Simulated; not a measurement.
# C₃H₁₁AsSi: a spread of methods and bases

Aim: run C₃H₁₁AsSi under a spread of inputs, and see what each costs and gives.

Method: the settings change from run to run; program: unnamed code, Gaussian basis.

## Step 1: The geometry

The structure was relaxed beforehand with PBE0-D4 in a triple-zeta def2 set.

SMILES `CC(C)[AsH][SiH3]`, 16 atoms, charge 0, spin multiplicity 1.

Atoms are counted from 1 here; the program's logs count them from 0.

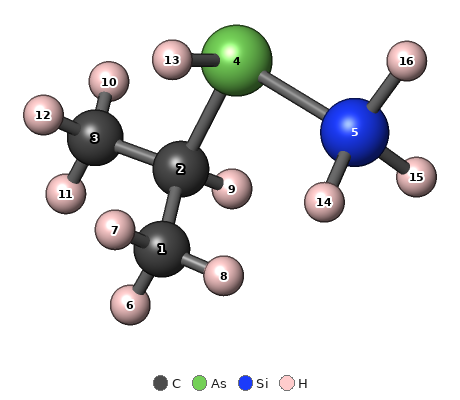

The geometry (carbon dark grey, arsenic green, silicon blue, hydrogen pink); atoms are numbered from 1 in the order of the file.

As a file:

```
C     0.59614   -1.23103   -0.26137
C     0.80337    0.24685    0.00710
C     1.80851    0.85696   -0.95788
As   -0.85525    1.35946   -0.04958
Si   -2.26616    0.05118    1.31924
H     1.55431   -1.76189   -0.23210
H     0.15891   -1.39133   -1.25093
H    -0.06331   -1.69982    0.47138
H     1.16767    0.38333    1.03132
H     1.98612    1.91418   -0.74972
H     2.76774    0.33314   -0.89241
H     1.45973    0.77371   -1.99161
H    -1.40586    0.75795   -1.33945
H    -2.50415   -1.33635    0.83825
H    -1.65218   -0.02042    2.67371
H    -3.57848    0.74167    1.42846
```

## Step 2: B97/def2-mTZVPP

Options: atoms shaken by 0.03 Å.

in.yaml

```yaml
crystal:
  periodic: [false, false, false]
  atoms:
    - {symbol: C, position_ang: [0.583520, -1.245759, -0.243941]}
    - {symbol: C, position_ang: [0.804472, 0.275322, -0.007294]}
    - {symbol: C, position_ang: [1.794768, 0.850710, -0.942555]}
    - {symbol: As, position_ang: [-0.843997, 1.373176, -0.106135]}
    - {symbol: Si, position_ang: [-2.269681, 0.064269, 1.325331]}
    - {symbol: H, position_ang: [1.503989, -1.765108, -0.192704]}
    - {symbol: H, position_ang: [0.104504, -1.411977, -1.221824]}
    - {symbol: H, position_ang: [-0.120785, -1.717434, 0.493344]}
    - {symbol: H, position_ang: [1.202101, 0.398721, 0.993314]}
    - {symbol: H, position_ang: [1.941276, 1.927310, -0.741421]}
    - {symbol: H, position_ang: [2.733541, 0.357413, -0.869312]}
    - {symbol: H, position_ang: [1.451873, 0.756917, -1.964926]}
    - {symbol: H, position_ang: [-1.363770, 0.745035, -1.363470]}
    - {symbol: H, position_ang: [-2.515306, -1.398632, 0.828098]}
    - {symbol: H, position_ang: [-1.645478, -0.012477, 2.726375]}
    - {symbol: H, position_ang: [-3.620270, 0.706523, 1.422700]}
basis:
  gaussian: {orbitals: def2-mTZVPP}
hamiltonian: {xc: {name: B97}}
output: {forces: true}
```

Started as:

```console
dft run in.yaml --threads 4 --pin off --events-out ev --progress --plain --max-ram 11315MiB
```

The program printed:

```text
Functional definition: B97
  name "B97"
  cite "Becke, J. Chem. Phys. 107, 8554 (1997) doi:10.1063/1.475007"
  parameter cx = 0.1943
  parameter cx0 = 0.8094
  parameter cx1 = 0.5073
  parameter cx2 = 0.7481
  parameter css0 = 0.1737
  parameter css1 = 2.3487
  parameter css2 = -2.4868
  parameter cos0 = 0.9454
  parameter cos1 = 0.7471
  parameter cos2 = -4.5961
  exchange = spin_sum(e_x_unif_s*poly(b97_u_x, cx0, cx1, cx2)) + cx*exact_x
  correlation = spin_sum(e_c_pw_same_spin*poly(b97_u_same, css0, css1, css2))
      + integral(e_c_pw_opposite_spin*poly(b97_u_opposite, cos0, cos1, cos2))
1691 factors; integrals over basis functions are off by at most 1.5e-3 eV
mean field evaluation 1: about -71995.4924 eV, gradient 6.5e1 eV
mean field evaluation 2: about -71983.3024 eV, gradient 9.1e1 eV
mean field evaluation 4: about -72005.1885 eV, gradient 5.6e0 eV
mean field evaluation 8: about -72005.4182 eV, gradient 2.0e-1 eV
mean field evaluation 16: about -72005.4183 eV, gradient 5.0e-5 eV
mean field -72005.41829489 eV, -2646.1503153117 hartree, gradient 5.0e-5 eV, S^2 0.000000; 0 other end points of the search recorded, 0 dependent functions left out
the calculation of the forces begins
reference -72005.41832406 eV, -2646.1503163837 hartree; 38, 38 occupied and 137, 137 virtual orbitals, 1691 factors
Total energy: -72005.41832406 eV, -2646.1503163837 hartree
Atom 0 at     0.583520    -1.245759    -0.243941 Å, force    -1.906291     0.640851     0.293046 eV/Å
Atom 1 at     0.804472     0.275322    -0.007294 Å, force    -0.704019    -1.488458     0.742383 eV/Å
Atom 2 at     1.794768     0.850710    -0.942555 Å, force    -0.015737     1.405373    -0.749124 eV/Å
Atom 3 at    -0.843997     1.373176    -0.106135 Å, force    -0.431898     0.416003     0.704091 eV/Å
Atom 4 at    -2.269681     0.064269     1.325331 Å, force    -0.111678    -0.984787     0.182515 eV/Å
Atom 5 at     1.503989    -1.765108    -0.192704 Å, force     1.168652    -0.701395    -0.042114 eV/Å
Atom 6 at     0.104504    -1.411977    -1.221824 Å, force     0.299234    -0.005430     0.044201 eV/Å
Atom 7 at    -0.120785    -1.717434     0.493344 Å, force     0.664776     0.495915    -0.402072 eV/Å
Atom 8 at     1.202101     0.398721     0.993314 Å, force    -0.091354     0.098518     0.551874 eV/Å
Atom 9 at     1.941276     1.927310    -0.741421 Å, force     0.115313    -0.285872    -0.123031 eV/Å
Atom 10 at     2.733541     0.357413    -0.869312 Å, force     1.093119    -0.501830     0.081041 eV/Å
Atom 11 at     1.451873     0.756917    -1.964926 Å, force    -0.034930     0.011162    -0.544466 eV/Å
Atom 12 at    -1.363770     0.745035    -1.363470 Å, force    -0.189631    -0.228066    -0.408742 eV/Å
Atom 13 at    -2.515306    -1.398632     0.828098 Å, force     0.207898     1.086642     0.390926 eV/Å
Atom 14 at    -1.645478    -0.012477     2.726375 Å, force    -0.319283     0.070689    -0.737805 eV/Å
Atom 15 at    -3.620270     0.706523     1.422700 Å, force     0.255830    -0.029316     0.017275 eV/Å
Dipole moment:     0.217376    -0.146034    -0.060811 e Å
```

It took 4.4 s on 4 threads of Intel Xeon 6975P-C, shared host.

Largest force 2.032 eV/Å, dipole 1.29 D.

## Step 3: B97/STO-3G

Options: charge +1, multiplicity 2, coordinates scaled by 1.25, density fitting with cc-pVTZ-jkfit.

in.yaml

```yaml
crystal:
  periodic: [false, false, false]
  atoms:
    - {symbol: C, position_ang: [0.745170, -1.538788, -0.326712]}
    - {symbol: C, position_ang: [1.004219, 0.308556, 0.008873]}
    - {symbol: C, position_ang: [2.260638, 1.071196, -1.197344]}
    - {symbol: As, position_ang: [-1.069064, 1.699328, -0.061973]}
    - {symbol: Si, position_ang: [-2.832701, 0.063979, 1.649049]}
    - {symbol: H, position_ang: [1.942886, -2.202363, -0.290123]}
    - {symbol: H, position_ang: [0.198638, -1.739157, -1.563663]}
    - {symbol: H, position_ang: [-0.079140, -2.124775, 0.589225]}
    - {symbol: H, position_ang: [1.459593, 0.479164, 1.289148]}
    - {symbol: H, position_ang: [2.482644, 2.392722, -0.937156]}
    - {symbol: H, position_ang: [3.459670, 0.416425, -1.115514]}
    - {symbol: H, position_ang: [1.824659, 0.967142, -2.489518]}
    - {symbol: H, position_ang: [-1.757325, 0.947443, -1.674312]}
    - {symbol: H, position_ang: [-3.130184, -1.670434, 1.047814]}
    - {symbol: H, position_ang: [-2.065228, -0.025525, 3.342136]}
    - {symbol: H, position_ang: [-4.473101, 0.927088, 1.785570]}
basis:
  gaussian: {orbitals: STO-3G, fitting: {mean_field: cc-pVTZ-jkfit}}
total_charge: 1
magnetization: {spin_polarized: true, initial_magnetization: 1}
hamiltonian: {xc: {name: B97}}
output: {forces: true}
```

The command is unchanged.

The program printed:

```text
Functional definition: B97
  name "B97"
  cite "Becke, J. Chem. Phys. 107, 8554 (1997) doi:10.1063/1.475007"
  parameter cx = 0.1943
  parameter cx0 = 0.8094
  parameter cx1 = 0.5073
  parameter cx2 = 0.7481
  parameter css0 = 0.1737
  parameter css1 = 2.3487
  parameter css2 = -2.4868
  parameter cos0 = 0.9454
  parameter cos1 = 0.7471
  parameter cos2 = -4.5961
  exchange = spin_sum(e_x_unif_s*poly(b97_u_x, cx0, cx1, cx2)) + cx*exact_x
  correlation = spin_sum(e_c_pw_same_spin*poly(b97_u_same, css0, css1, css2))
      + integral(e_c_pw_opposite_spin*poly(b97_u_opposite, cos0, cos1, cos2))
895 factors; integrals over basis functions are off by at most 1.7e-2 eV
mean field evaluation 1: about -71161.5294 eV, gradient 2.1e1 eV
mean field evaluation 2: about -71117.3948 eV, gradient 6.1e1 eV
mean field evaluation 4: about -71165.6010 eV, gradient 4.4e0 eV
mean field evaluation 8: about -71165.9077 eV, gradient 3.6e-1 eV
mean field evaluation 16: about -71165.9148 eV, gradient 2.5e-3 eV
mean field -71165.91476998 eV, -2615.2991298071 hartree, gradient 4.8e-5 eV, S^2 0.752798; 2 other end points of the search recorded, 0 dependent functions left out
the calculation of the forces begins
reference -71165.91479390 eV, -2615.2991306864 hartree; 38, 37 occupied and 15, 16 virtual orbitals, 895 factors
Total energy: -71165.91479390 eV, -2615.2991306864 hartree
Atom 0 at     0.745170    -1.538788    -0.326712 Å, force    -0.746253    -1.414620    -0.616593 eV/Å
Atom 1 at     1.004219     0.308556     0.008873 Å, force     2.750135    -0.115463     0.606392 eV/Å
Atom 2 at     2.260638     1.071196    -1.197344 Å, force     0.791126     0.464666    -1.130727 eV/Å
Atom 3 at    -1.069064     1.699328    -0.061973 Å, force    -0.502616    -6.151074    -2.108459 eV/Å
Atom 4 at    -2.832701     0.063979     1.649049 Å, force    -2.162771    -0.917517     2.411867 eV/Å
Atom 5 at     1.942886    -2.202363    -0.290123 Å, force    -4.589164     3.015084    -0.048133 eV/Å
Atom 6 at     0.198638    -1.739157    -1.563663 Å, force     2.216979     0.993616     4.950762 eV/Å
Atom 7 at    -0.079140    -2.124775     0.589225 Å, force     3.283817     2.574250    -3.523239 eV/Å
Atom 8 at     1.459593     0.479164     1.289148 Å, force    -1.839196    -0.565429    -4.770085 eV/Å
Atom 9 at     2.482644     2.392722    -0.937156 Å, force    -1.052821    -5.339980    -0.814415 eV/Å
Atom 10 at     3.459670     0.416425    -1.115514 Å, force    -4.923627     2.455750    -0.092494 eV/Å
Atom 11 at     1.824659     0.967142    -2.489518 Å, force     1.576459     0.315796     5.287942 eV/Å
Atom 12 at    -1.757325     0.947443    -1.674312 Å, force     1.646294     1.975161     3.597379 eV/Å
Atom 13 at    -3.130184    -1.670434     1.047814 Å, force     1.009680     4.302953     1.077519 eV/Å
Atom 14 at    -2.065228    -0.025525     3.342136 Å, force    -1.630294     0.373553    -4.301402 eV/Å
Atom 15 at    -4.473101     0.927088     1.785570 Å, force     4.172254    -1.966746    -0.526314 eV/Å
Dipole moment:    -0.306182    -0.170353     0.170774 e Å
```

It took 3.2 s on 4 threads of Intel Xeon 6975P-C, shared host.

Largest force 6.522 eV/Å, ⟨S²⟩ 0.753.

## Step 4: PBE/pcseg-2

Set apart from the defaults: D4 dispersion, relativity set to scalar, high accuracy.

in.yaml

```yaml
crystal:
  periodic: [false, false, false]
  atoms:
    - {symbol: C, position_ang: [0.596136, -1.231030, -0.261370]}
    - {symbol: C, position_ang: [0.803375, 0.246845, 0.007099]}
    - {symbol: C, position_ang: [1.808510, 0.856957, -0.957875]}
    - {symbol: As, position_ang: [-0.855251, 1.359462, -0.049578]}
    - {symbol: Si, position_ang: [-2.266161, 0.051183, 1.319239]}
    - {symbol: H, position_ang: [1.554308, -1.761890, -0.232098]}
    - {symbol: H, position_ang: [0.158911, -1.391326, -1.250930]}
    - {symbol: H, position_ang: [-0.063312, -1.699820, 0.471380]}
    - {symbol: H, position_ang: [1.167674, 0.383331, 1.031319]}
    - {symbol: H, position_ang: [1.986115, 1.914178, -0.749724]}
    - {symbol: H, position_ang: [2.767736, 0.333140, -0.892411]}
    - {symbol: H, position_ang: [1.459727, 0.773713, -1.991615]}
    - {symbol: H, position_ang: [-1.405860, 0.757954, -1.339450]}
    - {symbol: H, position_ang: [-2.504147, -1.336347, 0.838251]}
    - {symbol: H, position_ang: [-1.652182, -0.020420, 2.673709]}
    - {symbol: H, position_ang: [-3.578481, 0.741670, 1.428456]}
basis:
  gaussian: {orbitals: pcseg-2}
hamiltonian: {xc: {name: PBE}, dispersion: d4, pseudopotentials: {relativity: scalar}}
accuracy: high
```

Launched as before.

The program printed:

```text
Functional definition: PBE
  name "PBE"
  cite "Perdew, Burke & Ernzerhof, Phys. Rev. Lett. 77, 3865 (1996) doi:10.1103/PhysRevLett.77.3865"
  parent pbe
  parameter kappa = 0.804
  parameter beta = 0.06672455060314922
  exchange = pbe_x(kappa = kappa, mu = beta*pi^2/3)
  correlation = pbe_c(beta = beta)
5946 factors; integrals over basis functions are off by at most 3.3e-8 eV
mean field evaluation 1: about -72523.8646 eV, gradient 8.7e1 eV
mean field evaluation 2: about -72416.2692 eV, gradient 2.0e2 eV
mean field evaluation 4: about -72540.8386 eV, gradient 2.3e1 eV
mean field evaluation 8: about -72542.2154 eV, gradient 4.8e-1 eV
mean field evaluation 16: about -72542.2160 eV, gradient 2.7e-4 eV
mean field -72542.21599725 eV, -2665.8772670190 hartree, gradient 5.2e-8 eV, S^2 0.000000; 0 other end points of the search recorded, 0 dependent functions left out
reference -72542.21600260 eV, -2665.8772672154 hartree; 38, 38 occupied and 283, 283 virtual orbitals, 5946 factors
Total energy: -72542.61962403 eV, -2665.8921000295 hartree
Relativity: scalar
```

Run time: 18 s. Hardware: 4 threads of Intel Xeon 6975P-C, shared host; peak memory 3.2 GiB.

## Step 5: RPBE/aug-cc-pVDZ

This run has D4 dispersion.

in.yaml, as its differences from that of step 4:

```diff
@@ -20,4 +20,3 @@
 basis:
-  gaussian: {orbitals: pcseg-2}
-hamiltonian: {xc: {name: PBE}, dispersion: d4, pseudopotentials: {relativity: scalar}}
-accuracy: high
+  gaussian: {orbitals: aug-cc-pVDZ}
+hamiltonian: {xc: {name: RPBE}, dispersion: d4}
```

Launched as before.

The program printed:

```text
Functional definition: RPBE
  name "RPBE"
  cite "Hammer, Hansen & Nørskov, Phys. Rev. B 59, 7413 (1999) doi:10.1103/PhysRevB.59.7413"
  cite "Perdew, Burke & Ernzerhof, Phys. Rev. Lett. 77, 3865 (1996) doi:10.1103/PhysRevLett.77.3865"
  parameter kappa = 0.804
  parameter beta = 0.06672455060314922
  exchange = rpbe_x(kappa = kappa, mu = beta*pi^2/3)
  correlation = pbe_c(beta = beta)
2183 factors; their error is unknown
mean field evaluation 1: about -71987.2410 eV, gradient 8.3e1 eV
mean field evaluation 2: about -71862.6704 eV, gradient 1.9e2 eV
mean field evaluation 4: about -72004.3115 eV, gradient 2.0e1 eV
mean field evaluation 8: about -72005.4325 eV, gradient 3.9e-1 eV
mean field evaluation 16: about -72005.3631 eV, gradient 1.7e-4 eV
mean field -72005.36306574 eV, -2646.1482856780 hartree, gradient 5.3e-5 eV, S^2 0.000000; 0 other end points of the search recorded, 0 dependent functions left out
reference -72005.36318210 eV, -2646.1482899541 hartree; 38, 38 occupied and 193, 193 virtual orbitals, 2183 factors
Total energy: -72006.72571708 eV, -2646.1983621912 hartree
```

It took 2.9 s on 4 threads of Intel Xeon 6975P-C, shared host.

## Step 6: B97M-V/def2-TZVPP

Options: multiplicity 3, the search for lower states set to light.

in.yaml, as its differences from that of step 5:

```diff
@@ -20,3 +20,6 @@
 basis:
-  gaussian: {orbitals: aug-cc-pVDZ}
-hamiltonian: {xc: {name: RPBE}, dispersion: d4}
+  gaussian: {orbitals: def2-TZVPP}
+magnetization: {spin_polarized: true, initial_magnetization: 2}
+hamiltonian: {xc: {name: B97M-V}}
+scf: {lower_state_search: light}
+output: {forces: true}
```

Launched as before.

The program printed:

```text
Functional definition: B97M-V
  name "B97M-V"
  cite "Mardirossian & Head-Gordon, J. Chem. Phys. 142, 074111 (2015) doi:10.1063/1.4907719"
  cite "Becke, J. Chem. Phys. 107, 8554 (1997) doi:10.1063/1.475007"
  cite "Vydrov & Van Voorhis, J. Chem. Phys. 133, 244103 (2010) doi:10.1063/1.3521275"
  # Of w^i u^j: cxij and so on, Table III.
  parameter cx00 = 1.000
  parameter cx01 = 1.308
  parameter cx02 = 1.901
  parameter cx10 = 0.416
  parameter cx11 = 3.070
  parameter css00 = 1.000
  parameter css02 = -1.855
  parameter css10 = -5.668
  parameter css32 = -20.497
  parameter css42 = -20.364
  parameter cos00 = 1.000
  parameter cos01 = 1.573
  parameter cos03 = -6.298
  parameter cos10 = 2.535
  parameter cos32 = -6.427
  parameter b = 6.0
  parameter c = 0.01
  gx(w, u) = cx00 + cx01*u + cx02*u^2 + (cx10 + cx11*u)*w
  gss(w, u) = css00 + css02*u^2 + css10*w + (css32*w^3 + css42*w^4)*u^2
  gos(w, u) = cos00 + cos01*u + cos03*u^3 + cos10*w + cos32*w^3*u^2
  exchange = spin_sum(e_x_unif_s*gx(b97_w, b97_u_x))
  correlation = spin_sum(e_c_pw_mod_same_spin*gss(b97_w, b97_u_same))
      + integral(e_c_pw_mod_opposite_spin*gos(b97_w_opposite, b97_u_opposite)) + vv10(b, c)
1850 factors; their error is unknown
mean field evaluation 1: about -71978.6674 eV, gradient 5.2e1 eV
mean field evaluation 2: about -71917.4342 eV, gradient 1.1e2 eV
mean field evaluation 4: about -71991.9517 eV, gradient 1.3e1 eV
mean field evaluation 8: about -71993.0355 eV, gradient 2.4e-1 eV
mean field evaluation 16: about -71993.0110 eV, gradient 2.5e-2 eV
mean field evaluation 32: about -71993.0111 eV, gradient 2.7e-5 eV
mean field evaluation 64: about -71991.1524 eV, gradient 3.3e0 eV
mean field -71993.01105248 eV, -2645.6943575630 hartree, gradient 4.6e-6 eV, S^2 2.005901; 8 other end points of the search recorded, 0 dependent functions left out
the calculation of the forces begins
reference -71993.01113021 eV, -2645.6943604196 hartree; 39, 37 occupied and 298, 300 virtual orbitals, 1850 factors
Total energy: -71993.01113021 eV, -2645.6943604196 hartree
Atom 0 at     0.596136    -1.231030    -0.261370 Å, force    -0.648564     0.039343    -0.093984 eV/Å
Atom 1 at     0.803375     0.246845     0.007099 Å, force     2.498446    -0.500857    -0.135435 eV/Å
Atom 2 at     1.808510     0.856957    -0.957875 Å, force     0.231950    -0.188397    -0.010877 eV/Å
Atom 3 at    -0.855251     1.359462    -0.049578 Å, force    -1.751017    -0.165277    -0.040639 eV/Å
Atom 4 at    -2.266161     0.051183     1.319239 Å, force    -0.102422     0.277077     1.133736 eV/Å
Atom 5 at     1.554308    -1.761890    -0.232098 Å, force    -0.143671     0.238663     0.004512 eV/Å
Atom 6 at     0.158911    -1.391326    -1.250930 Å, force     0.055886    -0.008149     0.057442 eV/Å
Atom 7 at    -0.063312    -1.699820     0.471380 Å, force     0.099818     0.068877    -0.082060 eV/Å
Atom 8 at     1.167674     0.383331     1.031319 Å, force    -0.220981     0.119736    -0.119386 eV/Å
Atom 9 at     1.986115     1.914178    -0.749724 Å, force    -0.065109    -0.128768    -0.006041 eV/Å
Atom 10 at     2.767736     0.333140    -0.892411 Å, force    -0.188151     0.120024    -0.032354 eV/Å
Atom 11 at     1.459727     0.773713    -1.991615 Å, force     0.006446     0.019970     0.145973 eV/Å
Atom 12 at    -1.405860     0.757954    -1.339450 Å, force     0.448284     0.284292    -0.840072 eV/Å
Atom 13 at    -2.504147    -1.336347     0.838251 Å, force    -0.009151     0.024084    -0.193558 eV/Å
Atom 14 at    -1.652182    -0.020420     2.673709 Å, force    -0.277852    -0.149951     0.242798 eV/Å
Atom 15 at    -3.578481     0.741670     1.428456 Å, force     0.066086    -0.050666    -0.030054 eV/Å
Dipole moment:     0.236627     0.001676    -0.117043 e Å
```

Run time: 73 s. Hardware: 4 threads of Intel Xeon 6975P-C, shared host; peak memory 2.1 GiB.

Largest force 2.552 eV/Å, dipole 1.27 D, ⟨S²⟩ 2.006.

## Step 7: B3LYP/def2-TZVP

This run has charge +1, multiplicity 2, restricted open-shell orbitals, D3(BJ) dispersion, high accuracy, the search for lower states set to off.

in.yaml, as its differences from that of step 6:

```diff
@@ -20,6 +20,8 @@
 basis:
-  gaussian: {orbitals: def2-TZVPP}
-magnetization: {spin_polarized: true, initial_magnetization: 2}
-hamiltonian: {xc: {name: B97M-V}}
-scf: {lower_state_search: light}
+  gaussian: {orbitals: def2-TZVP}
+total_charge: 1
+magnetization: {spin_polarized: false, initial_magnetization: 1}
+hamiltonian: {xc: {name: B3LYP}, dispersion: d3bj}
+accuracy: high
+scf: {lower_state_search: off}
 output: {forces: true}
```

The command is unchanged.

The program printed:

```text
Functional definition: B3LYP
  name "B3LYP"
  cite "Stephens, Devlin, Chabalowski & Frisch, J. Phys. Chem. 98, 11623 (1994) doi:10.1021/j100096a001"
  cite "Becke, Phys. Rev. A 38, 3098 (1988) doi:10.1103/PhysRevA.38.3098"
  cite "Lee, Yang & Parr, Phys. Rev. B 37, 785 (1988) doi:10.1103/PhysRevB.37.785"
  cite "Vosko, Wilk & Nusair, Can. J. Phys. 58, 1200 (1980) doi:10.1139/p80-159"
  parameter a0 = 0.2
  parameter ax = 0.72
  parameter ac = 0.81
  exchange = (1 - a0 - ax)*slater_x + ax*b88_x + a0*exact_x
  correlation = (1 - ac)*vwn_rpa_c + ac*lyp_c
these checks for a lower state are left out or cut short: stability, starts, cluster_reference, orbital_swaps, neighbouring_geometries, increment
4598 factors; integrals over basis functions are off by at most 2.2e-8 eV
mean field evaluation 1: about -71982.5406 eV, gradient 9.4e1 eV
mean field evaluation 2: about -71982.7712 eV, gradient 9.3e1 eV
mean field evaluation 4: about -72001.0361 eV, gradient 3.1e1 eV
mean field evaluation 8: about -72004.1666 eV, gradient 1.4e0 eV
mean field evaluation 16: about -72004.1876 eV, gradient 4.5e-3 eV
mean field -72004.18759986 eV, -2646.1050881035 hartree, gradient 4.3e-8 eV, S^2 0.750000; 0 other end points of the search recorded, 0 dependent functions left out
the calculation of the forces begins
reference -72004.18765321 eV, -2646.1050900642 hartree; 38, 37 occupied and 206, 207 virtual orbitals, 4598 factors
Total energy: -72004.93174196 eV, -2646.1324348214 hartree
Atom 0 at     0.596136    -1.231030    -0.261370 Å, force    -1.381962    -0.088747    -0.185279 eV/Å
Atom 1 at     0.803375     0.246845     0.007099 Å, force     1.923917     0.642345     0.290099 eV/Å
Atom 2 at     1.808510     0.856957    -0.957875 Å, force     0.217439     0.202152    -0.277026 eV/Å
Atom 3 at    -0.855251     1.359462    -0.049578 Å, force    -0.169003    -2.001690    -0.455284 eV/Å
Atom 4 at    -2.266161     0.051183     1.319239 Å, force    -1.600472    -0.072298     1.781429 eV/Å
Atom 5 at     1.554308    -1.761890    -0.232098 Å, force     0.101373     0.322617     0.057198 eV/Å
Atom 6 at     0.158911    -1.391326    -1.250930 Å, force     0.093677    -0.110031     0.001734 eV/Å
Atom 7 at    -0.063312    -1.699820     0.471380 Å, force     0.115899    -0.064520    -0.030125 eV/Å
Atom 8 at     1.167674     0.383331     1.031319 Å, force    -0.157436     0.121703    -0.046192 eV/Å
Atom 9 at     1.986115     1.914178    -0.749724 Å, force     0.082242    -0.076202     0.002259 eV/Å
Atom 10 at     2.767736     0.333140    -0.892411 Å, force    -0.131133     0.049553     0.041908 eV/Å
Atom 11 at     1.459727     0.773713    -1.991615 Å, force     0.047473    -0.028892     0.053170 eV/Å
Atom 12 at    -1.405860     0.757954    -1.339450 Å, force     0.023565     0.641598    -0.227347 eV/Å
Atom 13 at    -2.504147    -1.336347     0.838251 Å, force     0.382888     0.282355    -0.499132 eV/Å
Atom 14 at    -1.652182    -0.020420     2.673709 Å, force     0.186361     0.160474    -0.338542 eV/Å
Atom 15 at    -3.578481     0.741670     1.428456 Å, force     0.265172     0.019584    -0.168872 eV/Å
Dipole moment:     0.016929    -0.072161    -0.004958 e Å
Checks for a lower state left out: stability, starts, cluster_reference, orbital_swaps, neighbouring_geometries, increment
```

Run time: 18 s. Hardware: 4 threads of Intel Xeon 6975P-C, shared host; peak memory 1.8 GiB.

Largest force 2.396 eV/Å.

(Continued in part 2 of 2.)
